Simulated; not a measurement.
# Ionisation of K⁺: one atom, several choices of relativity

How much does the choice of relativity matter for taking an electron from K⁺? Both K⁺ ([Ar]) and K²⁺ ([Ne] 3s2 3p5) are run for each choice.

The numbers are computed with a radial shooting solver on a logarithmic mesh, Libxc functionals (Kohn-Sham, PBEsol, spin-unpolarised, spherical densities), except any that are marked as measured or tabulated.

### Step 1. What is computed

```
element       : potassium (Z = 19)
charge        : +1
electrons     : 18
configuration : [Ar]
ion           : K²⁺, [Ne] 3s2 3p5
choices       : non-relativistic; scalar-relativistic; Dirac, 2j+1 shares; Dirac, low j first; scalar-relativistic, finite nucleus; Dirac, 2j+1 shares, finite nucleus; Dirac, c × 0.85; Dirac, c × 1.25; Dirac, c × 0.75
```

### Step 2. non-relativistic: K⁺

The run's settings:

```text
Z 19
configuration [Ar]
relativity non-relativistic
functional pbe_sol,pbe_sol
spin unpolarised
nucleus point
```

### Step 3. non-relativistic: K²⁺

The run's settings:

```text
Z 19
configuration [Ne] 3s2 3p5
relativity non-relativistic
functional pbe_sol,pbe_sol
spin unpolarised
nucleus point
```

### Step 4. scalar-relativistic: K⁺

The run's settings:

```text
Z 19
configuration [Ar]
relativity scalar-relativistic
functional pbe_sol,pbe_sol
spin unpolarised
nucleus point
c 137.035999084
```

### Step 5. scalar-relativistic: K²⁺

Changes since step 4:

```diff
@@ -1,3 +1,3 @@
 Z 19
-configuration [Ar]
+configuration [Ne] 3s2 3p5
 relativity scalar-relativistic
```

### Step 6. Dirac, 2j+1 shares: K⁺

The run's settings:

```text
Z 19
configuration [Ar]
relativity Dirac
functional pbe_sol,pbe_sol
spin unpolarised
j_filling average
nucleus point
c 137.035999084
```

### Step 7. Dirac, 2j+1 shares: K²⁺

Changes since step 6:

```diff
@@ -1,3 +1,3 @@
 Z 19
-configuration [Ar]
+configuration [Ne] 3s2 3p5
 relativity Dirac
```

### Step 8. Dirac, low j first: K⁺

The run's settings:

```text
Z 19
configuration [Ar]
relativity Dirac
functional pbe_sol,pbe_sol
spin unpolarised
j_filling energy
nucleus point
c 137.035999084
```

### Step 9. Dirac, low j first: K²⁺

Changes since step 8:

```diff
@@ -1,3 +1,3 @@
 Z 19
-configuration [Ar]
+configuration [Ne] 3s2 3p5
 relativity Dirac
```

### Step 10. scalar-relativistic, finite nucleus: K⁺

The run's settings:

```text
Z 19
configuration [Ar]
relativity scalar-relativistic
functional pbe_sol,pbe_sol
spin unpolarised
nucleus finite rms 3.4349 fm
c 137.035999084
```

### Step 11. scalar-relativistic, finite nucleus: K²⁺

Changes since step 10:

```diff
@@ -1,3 +1,3 @@
 Z 19
-configuration [Ar]
+configuration [Ne] 3s2 3p5
 relativity scalar-relativistic
```

### Step 12. Dirac, 2j+1 shares, finite nucleus: K⁺

The run's settings:

```text
Z 19
configuration [Ar]
relativity Dirac
functional pbe_sol,pbe_sol
spin unpolarised
j_filling average
nucleus finite rms 3.4349 fm
c 137.035999084
```

### Step 13. Dirac, 2j+1 shares, finite nucleus: K²⁺

Changes since step 12:

```diff
@@ -1,3 +1,3 @@
 Z 19
-configuration [Ar]
+configuration [Ne] 3s2 3p5
 relativity Dirac
```

### Step 14. Dirac, c × 0.85: K⁺

The run's settings:

```text
Z 19
configuration [Ar]
relativity Dirac
functional pbe_sol,pbe_sol
spin unpolarised
j_filling average
nucleus point
c 116.4806
```

### Step 15. Dirac, c × 0.85: K²⁺

Changes since step 14:

```diff
@@ -1,3 +1,3 @@
 Z 19
-configuration [Ar]
+configuration [Ne] 3s2 3p5
 relativity Dirac
```

### Step 16. Dirac, c × 1.25: K⁺

The run's settings:

```text
Z 19
configuration [Ar]
relativity Dirac
functional pbe_sol,pbe_sol
spin unpolarised
j_filling average
nucleus point
c 171.295
```

### Step 17. Dirac, c × 1.25: K²⁺

Changes since step 16:

```diff
@@ -1,3 +1,3 @@
 Z 19
-configuration [Ar]
+configuration [Ne] 3s2 3p5
 relativity Dirac
```

### Step 18. Dirac, c × 0.75: K⁺

The run's settings:

```text
Z 19
configuration [Ar]
relativity Dirac
functional pbe_sol,pbe_sol
spin unpolarised
j_filling average
nucleus point
c 102.777
```

### Step 19. Dirac, c × 0.75: K²⁺

Changes since step 18:

```diff
@@ -1,3 +1,3 @@
 Z 19
-configuration [Ar]
+configuration [Ne] 3s2 3p5
 relativity Dirac
```

Q: Predict the outcome of this session. Wanted: for each run, relativity; E(K⁺); Δ-SCF; −ε(HOMO); <r> HOMO; error.

The runs gave:

```
                         relativity  E(K⁺) (hartree)  Δ-SCF (eV)  −ε(HOMO) (eV)  <r> HOMO (bohr)  error (eV)
                   non-relativistic       -598.75598      31.882         24.842            1.427       +0.26
                scalar-relativistic       -601.12967      31.872         24.829            1.426       +0.25
                 Dirac, 2j+1 shares       -601.13285      31.872         24.738            1.429       +0.25
                 Dirac, low j first       -601.13285      31.773         24.738            1.429       +0.15
scalar-relativistic, finite nucleus       -601.12880      31.872         24.830            1.426       +0.25
 Dirac, 2j+1 shares, finite nucleus       -601.13198      31.872         24.738            1.429       +0.25
                    Dirac, c × 0.85       -602.05779      31.869         24.697            1.430       +0.24
                    Dirac, c × 1.25       -600.27201      31.876         24.775            1.429       +0.25
                    Dirac, c × 0.75       -603.01296      31.865         24.656            1.431       +0.24
```

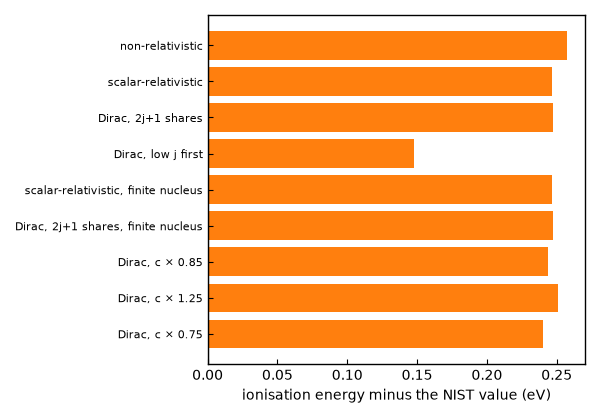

Each choice against the tabulated value.

What this shows: The NIST Atomic Spectra Database lists 31.625 eV (measured). Nearest is Dirac, low j first (+0.15 eV off), farthest non-relativistic (+0.26 eV). Runs with a scaled speed of light are not ranked. The ionisation energies span 0.11 eV, the total energies of K⁺ 116 eV (scaled speeds of light included): most of the change in the total cancels in the difference. From the non-relativistic level to Dirac, 2j+1 shares, finite nucleus the 1s level goes from -3506.1 to -3522.9 eV and the ionisation energy moves by -0.01 eV. Levels marked c × scale the speed of light and are no model of nature. Spin polarisation and multiplet splitting of open shells are left out at every level.

**Sources of the measured values.**

From NIST Atomic Spectra Database: ionisation energy of K⁺ 31.625 eV.

Timing: 18 timed runs behind this took 0.06 to 0.08 s of wall time each (median 0.07 s), on one thread (processor not recorded).
